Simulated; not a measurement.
# Simulated XPS, UPS and emission spectra of CdH9C3NCl3, part 3 of 4

Aim: the valence spectrum of CdH9C3NCl3 from He I to hard X-rays, and which orbitals make each feature. Spin–orbit coupling is left out of the bands unless a step names it.

DFT, PBEsol, plane-wave PAW, default files, scalar-relativistic (the session's first sound run).

So far. Step 2 (The base run): At the Fermi level the DOS is 14.22 states/eV a cell, and on the broadened curves N 2p holds 55 % of the total there.

### 4. With r²SCAN

This step: DFT, r2SCAN, plane-wave PAW, default files, scalar-relativistic.

The run is repeated with r²SCAN on the same cell, to see how much the levels hang on the functional.

File input.yaml:

```yaml
crystal:
  lattice:
    - [9.2971199558, 0.0, 0.0]
    - [-4.6485599779, 8.0515420638, 0.0]
    - [0.0, 0.0, 6.826669]
  atoms:
    - { symbol: Cd, position: [0.0, 0.0, 0.5] }
    - { symbol: Cd, position: [0.0, 0.0, 0.0] }
    - { symbol: Cl, position: [0.256587, 0.151859, 0.25] }
    - { symbol: Cl, position: [0.848141, 0.104728, 0.25] }
    - { symbol: Cl, position: [0.895272, 0.743413, 0.25] }
    - { symbol: Cl, position: [0.743413, 0.848141, 0.75] }
    - { symbol: Cl, position: [0.151859, 0.895272, 0.75] }
    - { symbol: Cl, position: [0.104728, 0.256587, 0.75] }
    - { symbol: "N", position: [0.3333333333, 0.6666666667, 0.25] }
    - { symbol: "N", position: [0.6666666667, 0.3333333333, 0.75] }
    - { symbol: C, position: [0.459117, 0.620073, 0.25] }
    - { symbol: C, position: [0.379927, 0.839044, 0.25] }
    - { symbol: C, position: [0.160956, 0.540883, 0.25] }
    - { symbol: C, position: [0.540883, 0.379927, 0.75] }
    - { symbol: C, position: [0.620073, 0.160956, 0.75] }
    - { symbol: C, position: [0.839044, 0.459117, 0.75] }
    - { symbol: H, position: [0.559899, 0.459484, 0.621727] }
    - { symbol: H, position: [0.540516, 0.100415, 0.621727] }
    - { symbol: H, position: [0.899585, 0.440101, 0.621727] }
    - { symbol: H, position: [0.440101, 0.540516, 0.121727] }
    - { symbol: H, position: [0.459484, 0.899585, 0.121727] }
    - { symbol: H, position: [0.100415, 0.559899, 0.121727] }
    - { symbol: H, position: [0.440101, 0.540516, 0.378273] }
    - { symbol: H, position: [0.459484, 0.899585, 0.378273] }
    - { symbol: H, position: [0.100415, 0.559899, 0.378273] }
    - { symbol: H, position: [0.559899, 0.459484, 0.878273] }
    - { symbol: H, position: [0.540516, 0.100415, 0.878273] }
    - { symbol: H, position: [0.899585, 0.440101, 0.878273] }
    - { symbol: H, position: [0.583693, 0.729312, 0.25] }
    - { symbol: H, position: [0.270688, 0.854381, 0.25] }
    - { symbol: H, position: [0.145619, 0.416307, 0.25] }
    - { symbol: H, position: [0.416307, 0.270688, 0.75] }
    - { symbol: H, position: [0.729312, 0.145619, 0.75] }
    - { symbol: H, position: [0.854381, 0.583693, 0.75] }
kpoints:
  mp_grid: { grid: [3, 3, 4] }
  band_path:
    path:
      - [[0.0, 0.0, 0.0], [0.5, 0.0, 0.0], [0.333333, 0.333333, 0.0], [0.0, 0.0, 0.0], [0.0, 0.0, 0.5], [0.5, 0.0, 0.5], [0.333333, 0.333333, 0.5], [0.0, 0.0, 0.5]]
      - [[0.5, 0.0, 0.5], [0.5, 0.0, 0.0]]
      - [[0.333333, 0.333333, 0.5], [0.333333, 0.333333, 0.0]]
    npoints: 6
scf:
  occupations: { method: fermi_dirac, width: 0.05 }
  n_extra_bands: 40
hamiltonian:
  xc: r2scan
  pseudopotentials: { kind: paw }
output:
  forces: true
  stress: true
  dos:
    projected:
      site_lists:
        Cd1: [0, 1]
        Cl3: [2, 3, 4, 5, 6, 7]
        N9: [8, 9]
        C11: [10, 11, 12, 13, 14, 15]
        H17: [16, 17, 18, 19, 20, 21, 22, 23, 24, 25, 26, 27]
        H29: [28, 29, 30, 31, 32, 33]
    de: 0.05
    e_range: [-30, 12]
    nscf_kmesh: { grid: [6, 6, 8] }
  fatbands: true
```

The run is started by

```bash
> dft run input.yaml --threads 4 --pin off --max-ram 8192MiB --backend cpu --events-out ev --progress --plain --runs-dir out
```

Numbers of over 12 decimals in the logs are rounded to 6 here.

Log:

```text
[...]
Crystal: 34 atoms, lattice volume = 511.018 Å³
Basis set: ecut = 500 eV, 12913 PW (Γ), exchange–correlation on 288×288×200 points (64 copies of the dense FFT grid, shifted against one another)
Bands: 107, of which v1, the nominal top of the filled ones, is band 67 counted from 1 (66 counted from 0)
Symmetry: 12 space group operations
[...]
k-points: 9 of 36
[...]
SCF iter   1: F=—  HF=-25617.059956 eV  |F-HF|=—  |Δ(HF+E_count)|=         —  Δρ=1.37e-2  dr2=1.30e0  dr2_τ=1.52e0  ethr=1.77e-3  ⟨swp⟩=5.8  Hψ=4247  notcnv=0  defer=207
[...]
SCF iter  12: F=-25616.263612 eV  HF=-25616.263612 eV  |F-HF|=1.29e-8  |Δ(HF+E_count)|=   3.48e-8  Δρ=2.74e-6  dr2=3.79e-8  dr2_τ=1.25e-9  ethr=7.46e-11  ⟨swp⟩=16.0  Hψ=6390  notcnv=0
SCF 1 converged in 12 iterations: F = -25616.263612 eV  dr2 = 3.79e-8
[...]
SCF converged after 12 iterations
Free energy (F): -25616.263612 eV
[...]
Internal energy: -25616.163662 eV  (E = F + TS)
E sigma→0 (E₀):  -25616.213637 eV
Entropy (-TS):   -0.099950 eV (-2.940 meV/atom)
Fermi energy:    -0.409110 eV
[...]
--- Forces (eV/Å), atoms counted from 1 ---
  atom   1  Cd     0.00000000     0.00000000     0.00000000
  atom   2  Cd     0.00000000     0.00000000     0.00000000
  atom   3  Cl    -0.16161059    -0.05058672     0.00000000
  atom   4  Cl     0.12461468    -0.11466552    -0.00000000
  atom   5  Cl     0.03699591     0.16525223     0.00000000
  atom   6  Cl     0.16161059     0.05058672    -0.00000000
  atom   7  Cl    -0.12461468     0.11466552     0.00000000
  atom   8  Cl    -0.03699591    -0.16525223    -0.00000000
  atom   9  N      0.00000000    -0.00000000     0.00000000
  atom  10  N      0.00000000     0.00000000    -0.00000000
  atom  11  C     -0.31247292     0.22278416    -0.00000000
  atom  12  C     -0.03670028    -0.38200157     0.00000000
  atom  13  C      0.34917321     0.15921741     0.00000000
  atom  14  C      0.31247292    -0.22278416     0.00000000
  atom  15  C      0.03670028     0.38200157    -0.00000000
  atom  16  C     -0.34917321    -0.15921741     0.00000000
  atom  17  H     -0.02244798    -0.03301095     0.09191273
  atom  18  H      0.03981231    -0.00293504     0.09191273
  atom  19  H     -0.01736434     0.03594599     0.09191273
  atom  20  H      0.02244798     0.03301095     0.09191273
  atom  21  H     -0.03981231     0.00293504     0.09191273
  atom  22  H      0.01736434    -0.03594599     0.09191273
  atom  23  H      0.02244798     0.03301095    -0.09191273
  atom  24  H     -0.03981231     0.00293504    -0.09191273
  atom  25  H      0.01736434    -0.03594599    -0.09191273
  atom  26  H     -0.02244798    -0.03301095    -0.09191273
  atom  27  H      0.03981231    -0.00293504    -0.09191273
  atom  28  H     -0.01736434     0.03594599    -0.09191273
  atom  29  H     -0.17354409    -0.20918845    -0.00000000
  atom  30  H      0.26793455    -0.04569937     0.00000000
  atom  31  H     -0.09439046     0.25488781     0.00000000
  atom  32  H      0.17354409     0.20918845     0.00000000
  atom  33  H     -0.26793455     0.04569937    -0.00000000
  atom  34  H      0.09439046    -0.25488781    -0.00000000
  max |Σ_I F_I| component: 5.55e-17 eV/Å
--- Stress (GPa, compression-positive) ---
       -1.872892      -0.000001      -0.000000
        0.000001      -1.872892      -0.000000
       -0.000000      -0.000000      -1.515676
  P = ⅓ Tr σ = -1.7538 GPa (-17.538 kbar)
--- Band table (eV; the first three rows and the last of 9) ---
  k-point 0: bands = [... 63 lower, -0.6772, -0.6483, -0.6055, -0.6055, -0.1369, 4.0499, 4.8748, 5.5549, ... 36 higher]
  k-point 1: bands = [... 63 lower, -0.7020, -0.6653, -0.6653, -0.6412, -0.2316, 4.3744, 4.7588, 6.0204, ... 36 higher]
  k-point 2: bands = [... 63 lower, -0.7779, -0.7779, -0.7779, -0.4338, -0.4338, 4.7290, 4.7290, 6.3278, ... 36 higher]
  k-point 8: bands = [... 63 lower, -0.8302, -0.7766, -0.7766, -0.4036, -0.4036, 4.8691, 4.8691, 6.5036, ... 36 higher]
```

Run time: 2 min. Hardware: 4 threads of AMD EPYC 7B13 (Zen 3), shared host; peak memory 3.5 GiB; 7.8 min of CPU time.

Numbers from this step:

| Property | Result |
| --- | --- |
| free energy | -25616.2636 eV |
| energy at zero smearing | -25616.2136 eV |
| smearing term TS | 0.09995 eV |
| Fermi energy | -0.4091 eV |
| pressure | -1.754 GPa |
| share of occupied states in no projected shell | 0.0095 of the occupied states in the window |
| DOS at the Fermi level | 13.90 states/eV/cell |

Electronic bands along the path, in eV, zero at the Fermi level; # counts the bands kept:

```
    point    #44    #45    #46    #47    #48   #49   #50   #51
        Γ  -0.27  -0.24  -0.20  -0.20   0.27  4.46  5.28  5.96
        M  -0.25  -0.25  -0.20  -0.11   0.09  4.87  5.25  5.88
        K  -0.25  -0.23  -0.23   0.00   0.00  4.94  5.25  6.02
        Γ  -0.27  -0.24  -0.20  -0.20   0.27  4.46  5.28  5.96
        A  -0.37  -0.37  -0.37  -0.03  -0.03  5.14  5.14  6.74
        L  -0.42  -0.36  -0.36   0.00   0.00  5.26  5.26  6.91
        H  -0.42  -0.37  -0.37   0.01   0.01  5.28  5.28  6.91
        A  -0.37  -0.37  -0.37  -0.03  -0.03  5.14  5.14  6.74
jump to L  -0.42  -0.36  -0.36   0.00   0.00  5.26  5.26  6.91
        M  -0.25  -0.25  -0.20  -0.11   0.09  4.87  5.25  5.88
jump to H  -0.42  -0.37  -0.37   0.01   0.01  5.28  5.28  6.91
        K  -0.25  -0.23  -0.23   0.00   0.00  4.94  5.25  6.02
```

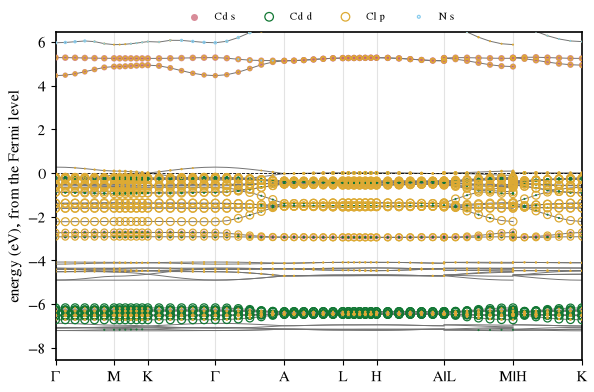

Electronic bands along the path; dots are coloured as in the legend, and their area grows with the weight.

Side by side:

```
                               quantity  this run  base run  difference
DOS at the Fermi level (states/eV/cell)    13.896    14.216      -0.319
```

Of the bands kept, 2 cross the Fermi level on this path.

### 5. Norm-conserving files

This step: DFT, PBEsol, plane waves, norm-conserving files, scalar-relativistic.

Norm-conserving files need a higher cutoff and test the potentials from another side.

input.yaml: that of step 4 with these lines changed.

```diff
@@ -52,4 +52,4 @@
 hamiltonian:
-  xc: r2scan
-  pseudopotentials: { kind: paw }
+  xc: pbesol
+  pseudopotentials: { kind: nc }
 output:
```

Log:

```text
[...]
Crystal: 34 atoms, lattice volume = 511.018 Å³
Basis set: ecut = 1387.780699 eV, 59909 PW (Γ), exchange–correlation on 240×240×180 points (8 copies of the dense FFT grid, shifted against one another)
Bands: 107, of which v1, the nominal top of the filled ones, is band 67 counted from 1 (66 counted from 0)
Symmetry: 12 space group operations
[...]
k-points: 9 of 36
[...]
SCF iter   1: F=—  HF=-14060.000623 eV  |F-HF|=—  |Δ(HF+E_count)|=         —  Δρ=9.66e-2  dr2=5.81e1  ethr=3.10e-3  ⟨swp⟩=7.3  Hψ=5635  notcnv=0  defer=182
[...]
SCF iter  13: F=-14040.971312 eV  HF=-14040.971313 eV  |F-HF|=1.45e-8  |Δ(HF+E_count)|=   5.54e-8  Δρ=1.62e-6  dr2=1.98e-8  ethr=7.46e-11  ⟨swp⟩=17.9  Hψ=8821  notcnv=0
SCF 1 converged in 13 iterations: F = -14040.971312 eV  dr2 = 1.98e-8
[...]
SCF converged after 13 iterations
Free energy (F): -14040.971312 eV
[...]
Internal energy: -14040.863350 eV  (E = F + TS)
E sigma→0 (E₀):  -14040.917331 eV
Entropy (-TS):   -0.107963 eV (-3.175 meV/atom)
Fermi energy:    -0.104958 eV
[...]
--- Forces (eV/Å), atoms counted from 1 ---
  atom   1  Cd     0.00000000     0.00000000     0.00000000
  atom   2  Cd     0.00000000     0.00000000     0.00000000
  atom   3  Cl    -0.29644129    -0.15699997     0.00000000
  atom   4  Cl     0.28418661    -0.17822571    -0.00000000
  atom   5  Cl     0.01225469     0.33522568     0.00000000
  atom   6  Cl     0.29644129     0.15699997    -0.00000000
  atom   7  Cl    -0.28418661     0.17822571     0.00000000
  atom   8  Cl    -0.01225469    -0.33522568    -0.00000000
  atom   9  N      0.00000000    -0.00000000     0.00000000
  atom  10  N      0.00000000     0.00000000    -0.00000000
  atom  11  C     -0.71080953     0.29130589    -0.00000000
  atom  12  C      0.10312646    -0.76123205     0.00000000
  atom  13  C      0.60768306     0.46992617    -0.00000000
  atom  14  C      0.71080953    -0.29130589     0.00000000
  atom  15  C     -0.10312646     0.76123205    -0.00000000
  atom  16  C     -0.60768306    -0.46992617     0.00000000
  atom  17  H     -0.10879026     0.16902223    -0.17492244
  atom  18  H     -0.09198241    -0.17872625    -0.17492244
  atom  19  H      0.20077268     0.00970402    -0.17492244
  atom  20  H      0.10879026    -0.16902223    -0.17492244
  atom  21  H      0.09198241     0.17872625    -0.17492244
  atom  22  H     -0.20077268    -0.00970402    -0.17492244
  atom  23  H      0.10879026    -0.16902223     0.17492244
  atom  24  H      0.09198241     0.17872625     0.17492244
  atom  25  H     -0.20077268    -0.00970402     0.17492244
  atom  26  H     -0.10879026     0.16902223     0.17492244
  atom  27  H     -0.09198241    -0.17872625     0.17492244
  atom  28  H      0.20077268     0.00970402     0.17492244
  atom  29  H      0.10144105     0.10150856    -0.00000000
  atom  30  H     -0.13862952     0.03709625     0.00000000
  atom  31  H      0.03718847    -0.13860481     0.00000000
  atom  32  H     -0.10144105    -0.10150856     0.00000000
  atom  33  H      0.13862952    -0.03709625    -0.00000000
  atom  34  H     -0.03718847     0.13860481    -0.00000000
  max |Σ_I F_I| component: 1.67e-16 eV/Å
--- Stress (GPa, compression-positive) ---
       -1.438506      -0.000000      -0.000000
        0.000000      -1.438506      -0.000000
       -0.000000      -0.000000      -0.886109
  P = ⅓ Tr σ = -1.2544 GPa (-12.544 kbar)
--- Band table (eV; the first three rows and the last of 9) ---
  k-point 0: bands = [... 63 lower, -0.3414, -0.3156, -0.2692, -0.2692, 0.1655, 3.7413, 4.5047, 5.3725, ... 36 higher]
  k-point 1: bands = [... 63 lower, -0.3655, -0.3489, -0.3290, -0.3290, 0.0683, 4.0480, 4.4133, 5.8105, ... 36 higher]
  k-point 2: bands = [... 63 lower, -0.4403, -0.4403, -0.4403, -0.1368, -0.1368, 4.3768, 4.3768, 6.0613, ... 36 higher]
  k-point 8: bands = [... 63 lower, -0.4962, -0.4380, -0.4380, -0.1004, -0.1004, 4.4967, 4.4967, 6.2405, ... 36 higher]
```

It took 8.2 min on 4 threads; peak memory 6.7 GiB; 32 min of CPU time.

This step gave:

```
free energy                                    : -14040.9713 eV
energy at zero smearing                        : -14040.9173 eV
smearing term TS                               : 0.1080 eV
Fermi energy                                   : -0.1050 eV
pressure                                       : -1.254 GPa
share of occupied states in no projected shell : 0.0098 of the occupied states in the window
DOS at the Fermi level                         : 14.24 states/eV/cell
```

The electronic bands at the labelled points (eV, zero at the Fermi level; # counts the bands kept):

```
    point    #44    #45    #46    #47    #48   #49   #50   #51
        Γ  -0.24  -0.21  -0.16  -0.16   0.27  3.85  4.61  5.48
        M  -0.22  -0.22  -0.17  -0.11   0.09  4.21  4.58  5.36
        K  -0.22  -0.20  -0.20  -0.01  -0.01  4.26  4.57  5.51
        Γ  -0.24  -0.21  -0.16  -0.16   0.27  3.85  4.61  5.48
        A  -0.34  -0.34  -0.34  -0.03  -0.03  4.48  4.48  6.17
        L  -0.39  -0.33  -0.33   0.00   0.00  4.59  4.59  6.34
        H  -0.39  -0.33  -0.33   0.00   0.00  4.60  4.60  6.34
        A  -0.34  -0.34  -0.34  -0.03  -0.03  4.48  4.48  6.17
jump to L  -0.39  -0.33  -0.33   0.00   0.00  4.59  4.59  6.34
        M  -0.22  -0.22  -0.17  -0.11   0.09  4.21  4.58  5.36
jump to H  -0.39  -0.33  -0.33   0.00   0.00  4.60  4.60  6.34
        K  -0.22  -0.20  -0.20  -0.01  -0.01  4.26  4.57  5.51
```

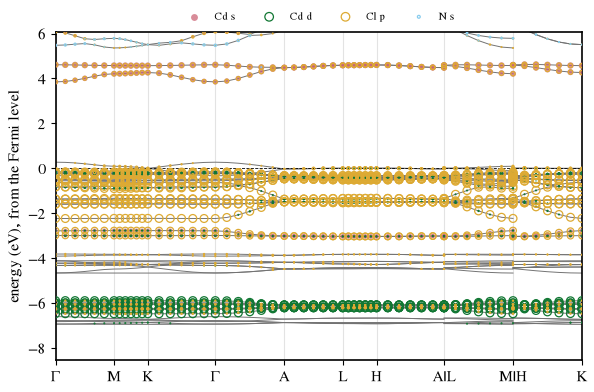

Electronic bands along the path; dots are coloured as in the legend, and their area grows with the weight.

This run's widths, added to any smearing of the DOS itself: Gaussian 0.35 eV, Lorentzian 0.1 eV. Table of intensity by binding energy, zero at the Fermi level; values in % of the maximum within 13 eV:

```
binding energy (eV)  21.2 eV  40.8 eV  400 eV  1486.7 eV  5950 eV
                  0     36.7     4.29    8.40       4.59     3.99
                  2     10.8    0.560    3.02       1.65     1.59
                  4     47.6     9.15    1.50      0.646    0.753
                  6     33.4     78.4    78.2       78.3     78.2
                  8    0.746    0.426   0.343      0.322    0.350
                 10    0.472    0.178   0.171      0.145    0.231
                 12        -    0.239   0.649      0.768     2.05
                 14        -    0.115   0.213      0.233    0.595
                 16        -   0.0285  0.0437     0.0437   0.0947
                 18        -   0.0465  0.0682     0.0485   0.0787
                 20        -   0.0419  0.0612     0.0411   0.0622
```

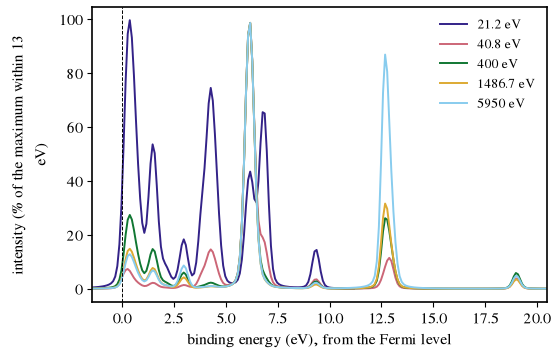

Intensity, plotted against binding energy.

Maxima picked by a test of local sharpness, so broad peaks and shoulders can be missing; peaks within 0.45 eV of a curve's cut are left out. Valence peaks, by row:

```
photon energy (eV)  binding energy (eV)  height (% of the maximum within 13 eV)  main shell  its share (%)
              21.2                 9.35                                   14.84        H 1s          45.88
              21.2                  6.8                                   67.21        C 2p          51.16
              21.2                 6.15                                   43.68       Cd 4d          86.47
              21.2                  4.3                                   74.65        C 2p          65.48
              21.2                    3                                   18.37       Cl 3p          92.91
              21.2                  1.5                                   54.18       Cl 3p          97.86
              21.2                 0.35                                     100       Cl 3p          91.61
              40.8                 12.9                                   11.49        N 2p          40.31
              40.8                 6.15                                     100       Cd 4d          99.32
              40.8                  4.3                                   14.64        C 2p          71.25
              40.8                 0.25                                   7.394       Cl 3p          33.59
               400                   19                                   5.984        N 2s          74.56
               400                 12.7                                   26.73       Cl 3s          85.24
               400                 6.15                                     100       Cd 4d          98.62
               400                    3                                   6.045       Cl 3p          76.79
               400                  1.5                                   14.91       Cl 3p          96.68
               400                 0.35                                   27.44       Cl 3p          90.78
              1487                 12.7                                   32.02       Cl 3s          92.23
              1487                 6.15                                     100       Cd 4d          99.06
              1487                    3                                   4.253       Cl 3p          55.28
              1487                  1.5                                   7.818       Cl 3p          93.41
              1487                 0.35                                   14.93       Cl 3p          84.51
              5950                   19                                   4.925        N 2s          79.44
              5950                 12.7                                    87.8       Cl 3s          96.25
              5950                 6.15                                     100       Cd 4d          98.32
              5950                    3                                   8.695       Cd 5s          55.93
              5950                  1.5                                   6.913       Cl 3p          88.27
              5950                 0.35                                   12.92       Cl 3p          81.62
```

Spectra as before, but with a recipe of its own (widths, and in some runs the light), which changes peak heights and what is resolved: Gaussian 0.35 eV, Lorentzian 0.1 eV plus 0 times the binding energy, unpolarised light, analyser at 54.7°, Fermi edge at 77 K; some photon energies differ too.

Side by side:

```
                               quantity  this run  base run  difference
DOS at the Fermi level (states/eV/cell)    14.245    14.216      0.0294
```

[end of part 3 of 4]

[Logs are printed without paths, hosts, clocks, repeated set-up lines and the standing remarks that a program may print on its own settings, such as how far it seeks lower states.]

[Hosts, paths, dates, database ids (printed as entryN), source tags and the programs' standing remarks are cut or masked in the printed files.]

[Maps of the electrostatic potential energy from the program leave out the sawtooth potential of an applied field or a dipole correction, so their vacuum need not be flat; work functions include it.]

[Peak lists hold at most the 14 tallest peaks of each spectrum; further lines can be left out.]
